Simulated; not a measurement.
Run report: SiC, field-gradient calculation

System: SiC (F-43m, 2 atoms in the cell).
Method: DFT, PBEsol, plane-wave PAW, default files, scalar-relativistic, no spin polarisation.

It belongs to a series of runs on one base structure; here: functional PBEsol at the relaxed positions. Figures and captions count atoms from 1; the log counts them from 0 in places.

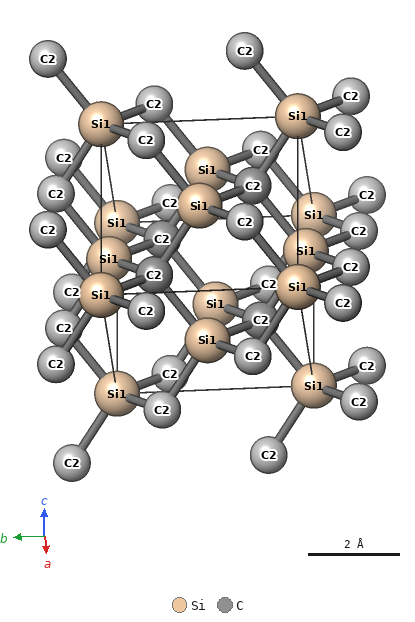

**Figure 1.** The structure as given in the input (ball-and-stick view of the cell 4 times as large as that of the calculation, set on its symmetry axes, seen at an oblique angle; neighbours outside the cell are drawn fainter; atoms are numbered from 1 in the order of the input). Near neighbours in the crystal (not all of them lie inside the picture): Si has 4 C at 1.89 Å; C has 4 Si at 1.89 Å.

## The input
```yaml
crystal:
  lattice:
    - [0.0, 2.179, 2.179]
    - [2.179, 0.0, 2.179]
    - [2.179, 2.179, 0.0]
  atoms:
    - { symbol: Si, position: [0.0, 0.0, 0.0] }
    - { symbol: C, position: [0.25, 0.25, 0.25] }
kpoints:
  mp_grid: { grid: [17, 17, 17] }
scf:
  occupations: { method: fermi_dirac, width: 0.02 }
hamiltonian:
  xc: pbesol
  pseudopotentials: { kind: paw }
output:
  forces: true
  stress: true
  populations: true
  efg: { contact_densities: true }
  write_density: true
  write_potential: true
  elf: true
  volumetric_format: npy
```

Launched with:
```bash
dft run input.yaml --threads 1 --pin off --max-ram 3072MiB --backend cpu --events-out ev --progress --plain --runs-dir out
```

## The program's output
```
Engine: dft, x86_64-unknown-linux-gnu
Pseudopotentials: kind: paw
Pseudopotential: Si, paw, valence charge 4, recommended cutoff 420 eV (normal), Si.paw
Pseudopotential: C, paw, valence charge 4, recommended cutoff 420 eV (normal), C.paw
Functional definition: PBEsol
  exchange = pbesol_x
  correlation = pbesol_c
Crystal: 2 atoms, lattice volume = 20.692 Å³
Basis set: ecut = 420 eV, 411 PW (Γ), exchange–correlation on 48×48×48 points (8 copies of the dense FFT grid, shifted against one another)
Bands: 8, of which v1, the nominal top of the filled ones, is band 4 counted from 1 (3 counted from 0)
Symmetry: 24 space group operations
Space group: F-43m (ITA 216), of the structure as read, at distance tolerance 2.7e-5 Å
k-points: 165 of 4913 (time reversal used)
Non-local potential: Si, projectors of the file, l = 0: 2, l = 1: 2, l = 2: 2
Non-local potential: C, projectors of the file, l = 0: 2, l = 1: 2, l = 2: 1
PAW form: soft (Blöchl's): semilocal exchange-correlation on the pseudo side does not see the compensation charge
PAW frozen core: Si, regenerated for the run's functional, and the local potential with it (the file was generated under x = pbe(κ = 0.804, μ = 0.2195149727645171), c = pbe(β = 0.06672455060314922))
PAW frozen core: C, regenerated for the run's functional, and the local potential with it (the file was generated under x = pbe(κ = 0.804, μ = 0.2195149727645171), c = pbe(β = 0.06672455060314922))
PAW one-centre angular grid: Si, 110 points (default); XC on 64 Gauss nodes
PAW one-centre angular grid: C, 110 points (default); XC on 64 Gauss nodes
Initial density: superposition of atomic densities (neutral atoms: chi_scale 0, normalization atom), corrected by the library's trained network
Initial wavefunctions: pseudopotential atomic-orbital guess
Functional: x = pbesol(κ = 0.804, μ = 0.12345679012345678), c = pbesol(β = 0.046)
SCF iter   1: F=—  HF=-868.711091 eV  |F-HF|=—  |Δ(HF+E_count)|=         —  Δρ=8.25e-3  dr2=1.70e-2  ethr=1.77e-3  ⟨swp⟩=6.1  Hψ=11194  notcnv=0
preconditioner: auto → none  [insulator: Δε(μ)=1.179 eV  Ē_g=13.947 eV  σ=0.020 eV  W_gap=1.00  n_scr=0 (ndim 8)  ℏωp=23.1 eV  f_vac=0.000  D(μ)=0.00/eV (n_scr^D=0)  ε∞_Penn≈3.7]
SCF iter   2: F=—  HF=-868.706467 eV  |F-HF|=—  |Δ(HF+E_count)|=   4.62e-3  Δρ=2.41e-3  dr2=9.98e-4  ethr=2.13e-4  ⟨swp⟩=2.6  Hψ=3549  notcnv=0
SCF iter   3: F=—  HF=-868.706190 eV  |F-HF|=—  |Δ(HF+E_count)|=   2.77e-4  Δρ=7.39e-4  dr2=7.19e-5  ethr=1.25e-5  ⟨swp⟩=2.5  Hψ=2514  notcnv=0
SCF iter   4: F=—  HF=-868.706192 eV  |F-HF|=—  |Δ(HF+E_count)|=   1.96e-6  Δρ=1.02e-4  dr2=9.55e-7  ethr=8.99e-7  ⟨swp⟩=2.0  Hψ=1980  notcnv=0
iter 5 did not close the SCF: its close was put off for the readings that it lacked (scf_convergence_deferred on its scf_iter line)
SCF iter   5: F=-868.706192 eV  HF=-868.706192 eV  |F-HF|=6.81e-9  |Δ(HF+E_count)|=   6.44e-7  Δρ=8.23e-6  dr2=1.28e-8  ethr=1.19e-8  ⟨swp⟩=2.2  Hψ=1978  notcnv=0
SCF iter   6: F=-868.706192 eV  HF=-868.706192 eV  |F-HF|=6.37e-11  |Δ(HF+E_count)|=   3.30e-9  Δρ=2.00e-6  dr2=5.52e-10  ethr=1.60e-10  ⟨swp⟩=4.9  Hψ=6090  notcnv=0
SCF 1 converged in 6 iterations: F = -868.706192 eV  dr2 = 5.52e-10
  greatest PAW one-centre occupation: 0.643 electrons in one spin orbital (limit 2), on the C atom at site 1 (counted from 0), in its partial waves of l = 0
```

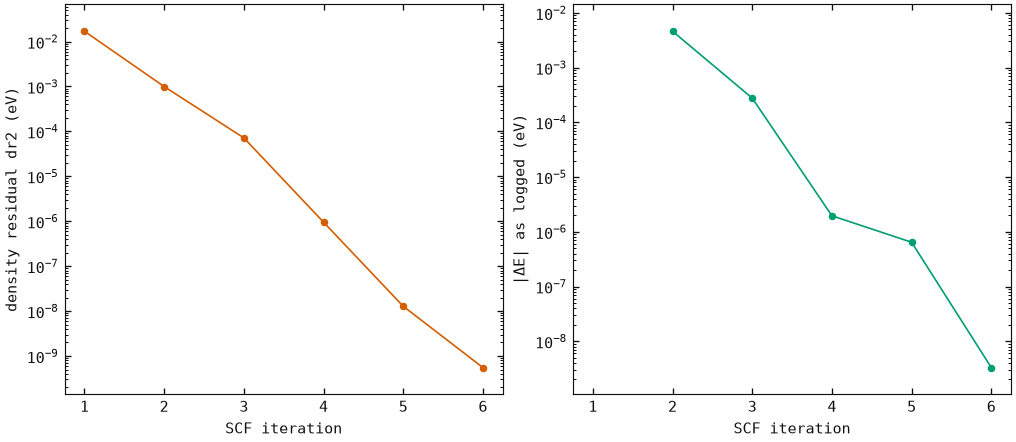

**Figure 2.** Convergence of the self-consistent field: density residual dr2 and size of the energy change against the SCF iteration. The residual falls at every step.

```
SCF converged after 6 iterations
Free energy (F): -868.706192 eV
Harris-Foulkes:  -868.706192 eV  (|F-HF|=6.37e-11)
Internal energy: -868.706192 eV  (E = F + TS)
E sigma→0 (E₀):  -868.706192 eV
Fermi energy:    10.064858 eV
--- Per-component energies (eV) ---
  E_band       = 28.070534
  E_kinetic    = 135.248949
  E_local      = -103.789108  (includes V_loc(G=0)·N_el)
  E_nonlocal   = 51.980148
  E_hartree    = 31.534171
  E_xc         = -104.608577
  E_vxc        = -109.133462  (∫ρ·V_xc dr)
  E_paw        = -594.340668  (= ΣΔE_a)
  E_vpaw       = -9.304219  (= ΣTr[D̂ρ^β])
  E_aug_tail   = 0.000011  (compensation charges beyond the density's cutoff)
  E_ewald      = -284.783780
  E_core_change = 0.052661  (= ΣΔE_core)
  E_smearing   = -0.000000  (= −TS)
  E_closure    = 0.000000  (closes the sum)
  Σ components = -868.706192   (vs F -868.706192, Δ=0.00e0)
--- Forces (eV/Å), atoms counted from 1 ---
  atom   1  Si     0.00000000    -0.00000000     0.00000000
  atom   2  C     -0.00000000     0.00000000     0.00000000
  max |Σ_I F_I| component: 3.70e-17 eV/Å
--- Stress (GPa, compression-positive) ---
       -0.180831       0.000000      -0.000000
       -0.000000      -0.180831       0.000000
        0.000000       0.000000      -0.180831
  P = ⅓ Tr σ = -0.1808 GPa (-1.808 kbar)
--- PAW observables at the nuclei: V_zz in 10²¹ V/m², potentials from the cell's mean, atoms counted from 1 ---
  atom   1  Si V_zz =    +0.000000   η = 0.0000   by run symmetry: forbidden
            electrostatic potential = -1362.127368 V   contact ρ = 12757.678916 e/Å³
  atom   2  C  V_zz =    +0.000000   η = 0.0000   by run symmetry: forbidden
            electrostatic potential = -418.368649 V   contact ρ = 859.795233 e/Å³
--- Band table (eV; the first three rows and the last of 165) ---
  k-point 0: bands = ["-6.0030", "9.4181", "9.4181", "9.4181", "15.5855", "16.6610", "16.6610", "16.6610"]
  k-point 1: bands = ["-5.9349", "9.0361", "9.3692", "9.3692", "15.7445", "16.7109", "16.7529", "16.7529"]
  k-point 2: bands = ["-5.7318", "8.0718", "9.2367", "9.2367", "15.8322", "16.9812", "16.9812", "17.1059"]
  k-point 164: bands = ["-0.7593", "2.3774", "4.2701", "4.9122", "14.4866", "18.4758", "18.5619", "19.7424"]
--- Löwdin populations: 2 sites ---
  site symbol       q [e]
     0     Si      2.9638
     1      C      4.9597
  spilling = 0.009567 (of n_electrons = 8.000000)
```

## File populations.tsv
```
# site	symbol	l	j	q
# orbitals = lowdin
# n_electrons = 8.000000
# spilling = 0.009567
0	Si	0_3S	-	0.909524
0	Si	1_3P	-	2.054248
1	C	0_2S	-	1.152578
1	C	1_2P	-	3.807116
```

## File rho_z.tsv
```
# z_ang	rho[e/angstrom^3]
# format = dft-planar-average/11
# lattice	0.000000000	2.179000000	2.179000000
# lattice	2.179000000	0.000000000	2.179000000
# lattice	2.179000000	2.179000000	0.000000000
# sites	2
# site	14	0.000000000	0.000000000	0.000000000
# site	6	1.089500000	1.089500000	1.089500000
0.000000	4.118226e-1
0.128399	4.780207e-1
0.256798	5.410771e-1
0.385196	5.915559e-1
0.513595	6.210545e-1
0.641994	6.254138e-1
0.770393	6.064605e-1
0.898792	5.701102e-1
1.027190	5.225367e-1
1.155589	4.683921e-1
1.283988	4.118689e-1
1.412387	3.576766e-1
1.540786	3.102172e-1
1.669184	2.723237e-1
1.797583	2.448931e-1
1.925982	2.271929e-1
2.054381	2.174749e-1
2.182780	2.138622e-1
2.311179	2.153058e-1
2.439577	2.222981e-1
2.567976	2.369342e-1
2.696375	2.620498e-1
2.824774	2.998370e-1
2.953173	3.505868e-1
```

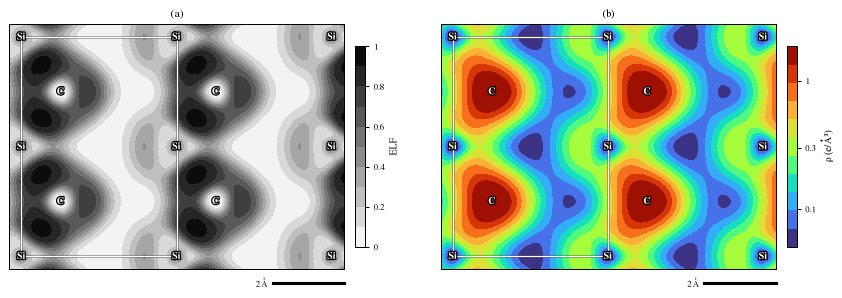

**Figure 3.** (a) electron localisation function; (b) valence charge density (pseudo) on the (110) plane of the conventional cell. Away from the nuclei the density in this plane falls to 0.05 e/Å³ at its lowest. The fields are those of the smooth PAW valence density.

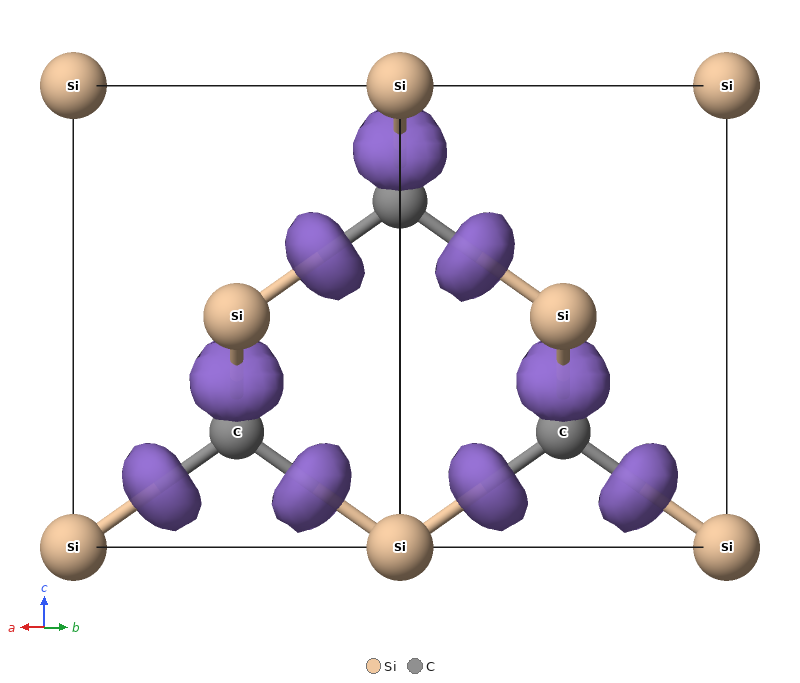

**Figure 4.** Isosurface of the ELF at 0.85 (purple), seen along [110]. Only the valence region is drawn (cores and ρ < 0.01 e/Å³ removed). Sticks mark near contacts. The outline is the cell set on symmetry axes. Profiles from the grid: Si–C (1.89 Å): the ELF peaks at about 0.95 between the atoms, as expected for localised, shared-pair bonding.

## Key numbers

| quantity | value |
| --- | --- |
| outcome | converged |
| space group (tolerance 0.01 Å) | F-43m (216) |
| electrons treated | 8 |
| free energy | −868.7062 eV |
| Fermi energy | 10.065 eV |
| gap on the k-point mesh | 1.28 eV |
| pressure | −0.18 GPa |
| field gradient V_zz (10²¹ V/m²) | zero at all sites |
| largest force (length of the vector) | under 0.001 eV/Å |
| hardware | 1 thread of Intel Xeon (Sapphire Rapids), 64 GiB of memory available, shared host |
| wall time | 3.8 s |
| peak memory | 0.42 GiB |
